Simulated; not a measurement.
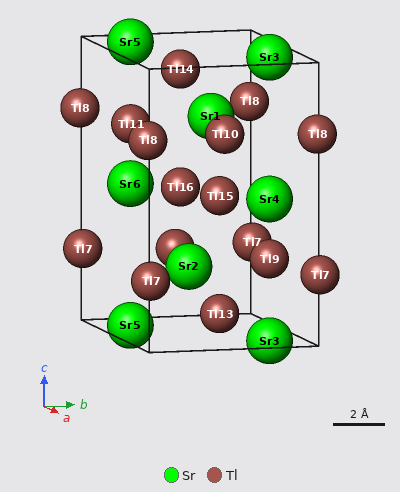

Figure 1. The input geometry (spheres-only view of the cell of the calculation, seen slightly off an axis; atoms are numbered from 1 in the order of the input).

Run report: Sr$_{3}$Tl$_{5}$, geometry relaxation (part 1 of 3)

System: Sr$_{3}$Tl$_{5}$ (Cmcm, 16 atoms in the cell).
Method: DFT PBE, scalar-relativistic, plane waves, PAW, no spin polarisation.

The structure derives from a Materials Project entry. It belongs to a series of runs on one base structure; here: structure listed in a database for this formula (Cmcm, No. 63). Figures and captions count atoms from 1; the log counts them from 0 in places.

Input
```yaml
crystal:
  lattice:
    - [5.385443, -4.296089, 0.0]
    - [5.385443, 4.296089, 0.0]
    - [0.0, 0.0, 11.585532]
  atoms:
    - { symbol: Sr, position: [0.391414, 0.608586, 0.75] }
    - { symbol: Sr, position: [0.608586, 0.391414, 0.25] }
    - { symbol: Sr, position: [0.793216, 0.793216, 0.0] }
    - { symbol: Sr, position: [0.793216, 0.793216, 0.5] }
    - { symbol: Sr, position: [0.206784, 0.206784, 0.0] }
    - { symbol: Sr, position: [0.206784, 0.206784, 0.5] }
    - { symbol: Tl, position: [0.986319, 0.013681, 0.25] }
    - { symbol: Tl, position: [0.013681, 0.986319, 0.75] }
    - { symbol: Tl, position: [0.478713, 0.917471, 0.25] }
    - { symbol: Tl, position: [0.917471, 0.478713, 0.75] }
    - { symbol: Tl, position: [0.521287, 0.082529, 0.75] }
    - { symbol: Tl, position: [0.082529, 0.521287, 0.25] }
    - { symbol: Tl, position: [0.306989, 0.693011, 0.042076] }
    - { symbol: Tl, position: [0.693011, 0.306989, 0.957924] }
    - { symbol: Tl, position: [0.306989, 0.693011, 0.457924] }
    - { symbol: Tl, position: [0.693011, 0.306989, 0.542076] }
basis:
  ecutwfc: 420
kpoints:
  mp_grid: { grid: [6, 6, 4] }
hamiltonian:
  xc: pbe
scf:
  occupations: { method: gaussian, width: 0.1 }
output:
  forces: true
  stress: true
  eigenvalues: true
  write_density: true
  write_potential: true
  elf: true
  volumetric_format: npy
relax:
  adjacent_minimum: "off"
  f_tol: 0.01
  max_steps: 80
  cell: { stress_tol: 0.05 }
```

Launched with:
```bash
dft run input.yaml --threads 4 --pin off --max-ram 10240MiB --backend cpu --events-out ev --progress --plain --runs-dir out
```

The program's output
```
Engine: dft, x86_64-unknown-linux-gnu
Pseudopotentials: kind: paw
Pseudopotential: Sr, paw, valence charge 10, recommended cutoff 420 eV (normal), Sr.paw
Pseudopotential: Tl, paw, valence charge 13, recommended cutoff 420 eV (normal), Tl.paw
Functional definition: PBE
  parameter kappa = 0.804
  parameter beta = 0.06672455060314922
  exchange = pbe_x(kappa = kappa, mu = beta*pi^2/3)
  correlation = pbe_c(beta = beta)
Crystal: 16 atoms, lattice volume = 536.094 Å³
Basis set: ecut = 420 eV, 10509 PW (Γ), exchange–correlation on 96×96×160 points (8 copies of the dense FFT grid, shifted against one another)
Bands: 114, of which v1, the nominal top of the filled ones, is band 95 counted from 1 (94 counted from 0)
Symmetry: 8 space group operations
Space group: Cmcm (ITA 63), of the structure as read, at distance tolerance 8.1e-5 Å
k-points: 39 of 144
Non-local potential: Sr, projectors of the file, l = 0: 3, l = 1: 2, l = 2: 2
Non-local potential: Tl, projectors of the file, l = 0: 2, l = 1: 2, l = 2: 2, l = 3: 1
PAW form: soft (Blöchl's): semilocal exchange-correlation on the pseudo side does not see the compensation charge
PAW one-centre angular grid: Sr, 110 points (default); XC on 64 Gauss nodes
PAW one-centre angular grid: Tl, 590 points (default); XC on 64 Gauss nodes
Initial density: superposition of atomic densities (neutral atoms: chi_scale 0, normalization atom), corrected by the library's trained network
Initial wavefunctions: pseudopotential atomic-orbital guess
Functional: x = pbe(κ = 0.804, μ = 0.2195149727645171), c = pbe(β = 0.06672455060314922)
SCF iter   1: F=—  HF=-135712.524399 eV  |F-HF|=—  |Δ(HF+E_count)|=         —  Δρ=1.56e-3  dr2=4.86e-2  ethr=1.77e-3  ⟨swp⟩=11.0  Hψ=23600  notcnv=0  defer=2
preconditioner: auto → Kerker (q_TF=auto, 2.295 Å⁻¹)  [metal: Δε(μ)=0.026 eV  Ē_g=12.702 eV  σ=0.100 eV  W_gap=0.15  n_scr=108 (ndim 8)  ℏωp=21.4 eV  f_vac=0.000  D(μ)=8.38/eV (n_scr^D=42)]
SCF iter   2: F=—  HF=-135712.524937 eV  |F-HF|=—  |Δ(HF+E_count)|=   5.38e-4  Δρ=9.90e-4  dr2=2.04e-2  ethr=2.56e-5  ⟨swp⟩=2.0  Hψ=7632  notcnv=0  defer=3
SCF iter   3: F=—  HF=-135712.521285 eV  |F-HF|=—  |Δ(HF+E_count)|=   3.65e-3  Δρ=2.86e-4  dr2=1.58e-3  ethr=1.07e-5  ⟨swp⟩=2.0  Hψ=4839  notcnv=0  defer=3
SCF iter   4: F=—  HF=-135712.520960 eV  |F-HF|=—  |Δ(HF+E_count)|=   3.24e-4  Δρ=1.21e-4  dr2=1.37e-4  ethr=8.32e-7  ⟨swp⟩=2.2  Hψ=5641  notcnv=0  defer=3
SCF iter   5: F=—  HF=-135712.520947 eV  |F-HF|=—  |Δ(HF+E_count)|=   1.30e-5  Δρ=4.65e-5  dr2=2.35e-5  ethr=7.19e-8  ⟨swp⟩=2.3  Hψ=7134  notcnv=0  defer=3
SCF iter   6: F=—  HF=-135712.521232 eV  |F-HF|=—  |Δ(HF+E_count)|=   2.85e-4  Δρ=1.10e-5  dr2=1.27e-6  ethr=1.24e-8  ⟨swp⟩=3.0  Hψ=8111  notcnv=0  defer=3
SCF iter   7: F=-135712.521232 eV  HF=-135712.521232 eV  |F-HF|=7.22e-9  |Δ(HF+E_count)|=   4.35e-8  Δρ=2.85e-6  dr2=7.09e-8  ethr=5.26e-11  ⟨swp⟩=15.9  Hψ=42288  notcnv=0
SCF 1 converged in 7 iterations: F = -135712.521232 eV  dr2 = 7.09e-8
  greatest PAW one-centre occupation: 0.987 electrons in one spin orbital (limit 2), on the Sr atom at site 1 (counted from 0), in its partial waves of l = 0
relax step   1: F+E_penalty+E_count = -135712.52123227 eV  Δ(F+E_penalty+E_count) = +0.000e0 eV  max|allowed force component| = 2.880e-1 eV/Å  Δτ_max = 0.0000 Å  P = +0.094 GPa  Ω = 536.094 Å³  (7 SCF iters, dr2 threshold 1.00e-7 eV, accepted)
Crystal: 16 atoms, lattice volume = 536.790 Å³
Basis set: ecut = 420 eV, 10497 PW (Γ), exchange–correlation on 96×96×160 points (8 copies of the dense FFT grid, shifted against one another)
Initial density: handed on by an earlier stage of this run
Initial wavefunctions: those handed on with the density
iter 1 solved again at ethr=9.01e-6 eV; its pass at ethr=3.10e-3 eV (dr2=1.71e-2 eV) is discarded
SCF iter   1: F=—  HF=-135712.610817 eV  |F-HF|=—  |Δ(HF+E_count)|=         —  Δρ=1.90e-3  dr2=1.68e-2  ethr=9.01e-6  ⟨swp⟩=2.3  Hψ=25879  notcnv=0
preconditioner: auto → Kerker (q_TF=auto, 2.295 Å⁻¹)  [metal: Δε(μ)=0.008 eV  Ē_g=12.686 eV  σ=0.100 eV  W_gap=0.04  n_scr=108 (ndim 8)  ℏωp=21.4 eV  f_vac=0.000  D(μ)=8.00/eV (n_scr^D=40)]
SCF iter   2: F=—  HF=-135712.608713 eV  |F-HF|=—  |Δ(HF+E_count)|=   2.10e-3  Δρ=1.12e-3  dr2=6.91e-3  ethr=8.82e-6  ⟨swp⟩=1.0  Hψ=4446  notcnv=0
SCF iter   3: F=—  HF=-135712.607719 eV  |F-HF|=—  |Δ(HF+E_count)|=   9.93e-4  Δρ=1.85e-4  dr2=4.58e-4  ethr=3.63e-6  ⟨swp⟩=2.0  Hψ=7454  notcnv=0
SCF iter   4: F=—  HF=-135712.607978 eV  |F-HF|=—  |Δ(HF+E_count)|=   2.59e-4  Δρ=7.25e-5  dr2=4.93e-5  ethr=2.41e-7  ⟨swp⟩=2.2  Hψ=7074  notcnv=0
SCF iter   5: F=—  HF=-135712.607969 eV  |F-HF|=—  |Δ(HF+E_count)|=   8.79e-6  Δρ=1.68e-5  dr2=2.83e-6  ethr=2.59e-8  ⟨swp⟩=2.0  Hψ=7887  notcnv=0
SCF iter   6: F=-135712.607969 eV  HF=-135712.607969 eV  |F-HF|=4.64e-8  |Δ(HF+E_count)|=   1.55e-8  Δρ=5.44e-6  dr2=2.92e-7  ethr=8.42e-10  ⟨swp⟩=15.1  Hψ=39755  notcnv=0
SCF 2 converged in 6 iterations: F = -135712.607969 eV  dr2 = 2.92e-7
relax step   2: F+E_penalty+E_count = -135712.60796917 eV  Δ(F+E_penalty+E_count) = -8.674e-2 eV  max|allowed force component| = 4.400e-2 eV/Å  Δτ_max = 0.0785 Å  P = -0.044 GPa  Ω = 536.790 Å³  energy of the carried Pulay correction = -1.151e-4 eV  (6 SCF iters, dr2 threshold 1.60e-6 eV, accepted)
Crystal: 16 atoms, lattice volume = 535.578 Å³
Basis set: ecut = 420 eV, 10457 PW (Γ), exchange–correlation on 96×96×160 points (8 copies of the dense FFT grid, shifted against one another)
iter 1 solved again at ethr=1.71e-6 eV; its pass at ethr=3.10e-3 eV (dr2=3.26e-3 eV) is discarded
SCF iter   1: F=—  HF=-135712.614891 eV  |F-HF|=—  |Δ(HF+E_count)|=         —  Δρ=6.44e-4  dr2=2.29e-3  ethr=1.71e-6  ⟨swp⟩=3.0  Hψ=24520  notcnv=0
preconditioner: auto → Kerker (q_TF=auto, 2.296 Å⁻¹)  [metal: Δε(μ)=0.033 eV  Ē_g=12.687 eV  σ=0.100 eV  W_gap=0.18  n_scr=108 (ndim 8)  ℏωp=21.4 eV  f_vac=0.000  D(μ)=7.97/eV (n_scr^D=40)]
SCF iter   2: F=—  HF=-135712.614549 eV  |F-HF|=—  |Δ(HF+E_count)|=   3.42e-4  Δρ=3.79e-4  dr2=8.74e-4  ethr=1.20e-6  ⟨swp⟩=1.0  Hψ=4446  notcnv=0
SCF iter   3: F=—  HF=-135712.614370 eV  |F-HF|=—  |Δ(HF+E_count)|=   1.79e-4  Δρ=5.61e-5  dr2=5.50e-5  ethr=4.60e-7  ⟨swp⟩=2.5  Hψ=7038  notcnv=0
SCF iter   4: F=—  HF=-135712.614647 eV  |F-HF|=—  |Δ(HF+E_count)|=   2.76e-4  Δρ=1.82e-5  dr2=3.80e-6  ethr=2.89e-8  ⟨swp⟩=3.0  Hψ=8465  notcnv=0
SCF iter   5: F=—  HF=-135712.614646 eV  |F-HF|=—  |Δ(HF+E_count)|=   6.70e-7  Δρ=5.15e-6  dr2=3.08e-7  ethr=2.00e-9  ⟨swp⟩=3.0  Hψ=7852  notcnv=0
SCF iter   6: F=-135712.614646 eV  HF=-135712.614646 eV  |F-HF|=7.54e-9  |Δ(HF+E_count)|=   2.01e-8  Δρ=1.73e-6  dr2=2.95e-8  ethr=6.37e-11  ⟨swp⟩=13.2  Hψ=35143  notcnv=0
SCF 3 converged in 6 iterations: F = -135712.614646 eV  dr2 = 2.95e-8
relax step   3: F+E_penalty+E_count = -135712.61464585 eV  Δ(F+E_penalty+E_count) = -6.677e-3 eV  max|allowed force component| = 2.096e-2 eV/Å  Δτ_max = 0.0228 Å  P = -0.011 GPa  Ω = 535.578 Å³  energy of the carried Pulay correction = +8.527e-5 eV  (6 SCF iters, dr2 threshold 1.21e-7 eV, accepted)
Crystal: 16 atoms, lattice volume = 534.836 Å³
iter 1 solved again at ethr=9.18e-6 eV; its pass at ethr=3.10e-3 eV (dr2=1.74e-2 eV) is discarded
SCF iter   1: F=—  HF=-135712.621804 eV  |F-HF|=—  |Δ(HF+E_count)|=         —  Δρ=1.43e-3  dr2=1.75e-2  ethr=9.18e-6  ⟨swp⟩=3.0  Hψ=25863  notcnv=0
preconditioner: auto → Kerker (q_TF=auto, 2.296 Å⁻¹)  [metal: Δε(μ)=0.034 eV  Ē_g=12.689 eV  σ=0.100 eV  W_gap=0.19  n_scr=108 (ndim 8)  ℏωp=21.4 eV  f_vac=0.000  D(μ)=8.08/eV (n_scr^D=40)]
SCF iter   2: F=—  HF=-135712.619223 eV  |F-HF|=—  |Δ(HF+E_count)|=   2.58e-3  Δρ=8.43e-4  dr2=6.46e-3  ethr=9.18e-6  ⟨swp⟩=1.0  Hψ=4446  notcnv=0
SCF iter   3: F=—  HF=-135712.618069 eV  |F-HF|=—  |Δ(HF+E_count)|=   1.15e-3  Δρ=1.28e-4  dr2=1.76e-4  ethr=3.40e-6  ⟨swp⟩=2.1  Hψ=6856  notcnv=0
SCF iter   4: F=—  HF=-135712.618069 eV  |F-HF|=—  |Δ(HF+E_count)|=   1.10e-7  Δρ=4.87e-5  dr2=2.96e-5  ethr=9.25e-8  ⟨swp⟩=2.0  Hψ=7916  notcnv=0
SCF iter   5: F=—  HF=-135712.617988 eV  |F-HF|=—  |Δ(HF+E_count)|=   8.14e-5  Δρ=1.52e-5  dr2=3.06e-6  ethr=1.56e-8  ⟨swp⟩=2.0  Hψ=6990  notcnv=0
SCF iter   6: F=—  HF=-135712.618315 eV  |F-HF|=—  |Δ(HF+E_count)|=   3.28e-4  Δρ=4.21e-6  dr2=2.10e-7  ethr=1.61e-9  ⟨swp⟩=3.0  Hψ=8126  notcnv=0
SCF iter   7: F=-135712.618315 eV  HF=-135712.618315 eV  |F-HF|=8.82e-9  |Δ(HF+E_count)|=   6.40e-9  Δρ=1.33e-6  dr2=1.98e-8  ethr=1.44e-11  ⟨swp⟩=13.2  Hψ=35236  notcnv=0
SCF 4 converged in 7 iterations: F = -135712.618315 eV  dr2 = 1.98e-8
relax step   4: F+E_penalty+E_count = -135712.61831538 eV  Δ(F+E_penalty+E_count) = -3.670e-3 eV  max|allowed force component| = 1.413e-2 eV/Å  Δτ_max = 0.0380 Å  P = -0.010 GPa  Ω = 534.836 Å³  energy of the carried Pulay correction = +2.083e-4 eV  (7 SCF iters, dr2 threshold 2.74e-8 eV, accepted)
Crystal: 16 atoms, lattice volume = 534.307 Å³
Basis set: ecut = 420 eV, 10441 PW (Γ), exchange–correlation on 96×96×160 points (8 copies of the dense FFT grid, shifted against one another)
iter 1 solved again at ethr=6.58e-7 eV; its pass at ethr=3.10e-3 eV (dr2=1.25e-3 eV) is discarded
SCF iter   1: F=—  HF=-135712.618638 eV  |F-HF|=—  |Δ(HF+E_count)|=         —  Δρ=3.54e-4  dr2=1.28e-3  ethr=6.58e-7  ⟨swp⟩=3.0  Hψ=24276  notcnv=0
preconditioner: auto → Kerker (q_TF=auto, 2.296 Å⁻¹)  [metal: Δε(μ)=0.036 eV  Ē_g=12.689 eV  σ=0.100 eV  W_gap=0.20  n_scr=108 (ndim 8)  ℏωp=21.4 eV  f_vac=0.000  D(μ)=7.96/eV (n_scr^D=40)]
SCF iter   2: F=—  HF=-135712.618446 eV  |F-HF|=—  |Δ(HF+E_count)|=   1.92e-4  Δρ=2.05e-4  dr2=4.74e-4  ethr=6.58e-7  ⟨swp⟩=1.0  Hψ=4447  notcnv=0
SCF iter   3: F=—  HF=-135712.618343 eV  |F-HF|=—  |Δ(HF+E_count)|=   1.03e-4  Δρ=2.84e-5  dr2=8.79e-6  ethr=2.50e-7  ⟨swp⟩=2.0  Hψ=7443  notcnv=0
SCF iter   4: F=—  HF=-135712.618625 eV  |F-HF|=—  |Δ(HF+E_count)|=   2.83e-4  Δρ=8.03e-6  dr2=1.05e-6  ethr=4.63e-9  ⟨swp⟩=2.0  Hψ=7281  notcnv=0
SCF iter   5: F=—  HF=-135712.618625 eV  |F-HF|=—  |Δ(HF+E_count)|=   1.52e-7  Δρ=2.90e-6  dr2=9.31e-8  ethr=5.55e-10  ⟨swp⟩=2.1  Hψ=7849  notcnv=0
SCF iter   6: F=-135712.618625 eV  HF=-135712.618625 eV  |F-HF|=2.21e-9  |Δ(HF+E_count)|=   7.16e-9  Δρ=9.08e-7  dr2=8.85e-9  ethr=6.57e-12  ⟨swp⟩=12.1  Hψ=33027  notcnv=0
SCF 5 converged in 6 iterations: F = -135712.618625 eV  dr2 = 8.85e-9
relax step   5: F+E_penalty+E_count = -135712.61862533 eV  Δ(F+E_penalty+E_count) = -3.099e-4 eV  max|allowed force component| = 7.757e-3 eV/Å  Δτ_max = 0.0154 Å  P = +0.007 GPa  Ω = 534.307 Å³  energy of the carried Pulay correction = +2.962e-4 eV  (6 SCF iters, dr2 threshold 1.25e-8 eV, accepted)
Initial wavefunctions: pseudopotential atomic-orbital guess (no wavefunctions were taken with the density)
iter 1 solved again at ethr=1.32e-6 eV; its pass at ethr=3.10e-3 eV (dr2=2.50e-3 eV) is discarded
SCF iter   1: F=—  HF=-135712.618376 eV  |F-HF|=—  |Δ(HF+E_count)|=         —  Δρ=2.84e-5  dr2=5.71e-7  ethr=1.32e-6  ⟨swp⟩=3.1  Hψ=34697  notcnv=0
eigensolver tolerance schedule: the retry pair's looser diagonalisation over-reported the residual by 4382.45 of it (diagonalisation noise at an unbounded share of the residual, at the tolerance the schedule requests for it); recorded, not acted on — ethr = c·dr2/N_el stays at c = 1.0e-1
preconditioner: auto → Kerker (q_TF=auto, 2.296 Å⁻¹)  [metal: Δε(μ)=0.035 eV  Ē_g=12.691 eV  σ=0.100 eV  W_gap=0.20  n_scr=108 (ndim 8)  ℏωp=21.4 eV  f_vac=0.000  D(μ)=7.98/eV (n_scr^D=40)]
SCF iter   2: F=—  HF=-135712.618378 eV  |F-HF|=—  |Δ(HF+E_count)|=   2.18e-6  Δρ=1.51e-5  dr2=1.68e-7  ethr=3.00e-10  ⟨swp⟩=3.6  Hψ=12008  notcnv=0
SCF iter   3: F=—  HF=-135712.618380 eV  |F-HF|=—  |Δ(HF+E_count)|=   1.13e-6  Δρ=1.93e-6  dr2=9.91e-9  ethr=8.83e-11  ⟨swp⟩=2.0  Hψ=7222  notcnv=0
SCF iter   4: F=—  HF=-135712.618380 eV  |F-HF|=—  |Δ(HF+E_count)|=   5.91e-9  Δρ=6.32e-7  dr2=1.84e-9  ethr=5.22e-12  ⟨swp⟩=2.0  Hψ=7040  notcnv=0
SCF iter   5: F=—  HF=-135712.618380 eV  |F-HF|=—  |Δ(HF+E_count)|=  5.82e-11  Δρ=1.52e-7  dr2=2.04e-10  ethr=1.00e-12  ⟨swp⟩=2.0  Hψ=6943  notcnv=0
SCF iter   6: F=-135712.618380 eV  HF=-135712.618380 eV  |F-HF|=0.00e0  |Δ(HF+E_count)|=  2.91e-11  Δρ=6.88e-8  dr2=2.59e-11  ethr=1.00e-12  ⟨swp⟩=10.7  Hψ=27359  notcnv=0
SCF 6 converged in 6 iterations: F = -135712.618380 eV  dr2 = 2.59e-11
relax step   6: F+E_penalty+E_count = -135712.61837954 eV  Δ(F+E_penalty+E_count) = +2.458e-4 eV  max|allowed force component| = 7.769e-3 eV/Å  Δτ_max = 0.0000 Å  P = +0.006 GPa  Ω = 534.307 Å³  stress off target by 1.73e-2 GPa  SCF on the basis re-selected at this cell (its energy is not comparable with the rows above)  (6 SCF iters)
```

Cost: the PBE cell relaxation behind this (16 atoms in its input) took 2.2 min on 4 threads of Intel Xeon 6975P-C (Granite Rapids), with a peak memory of 2.5 GiB. The host was shared, so the time is rough. The program was a development build.
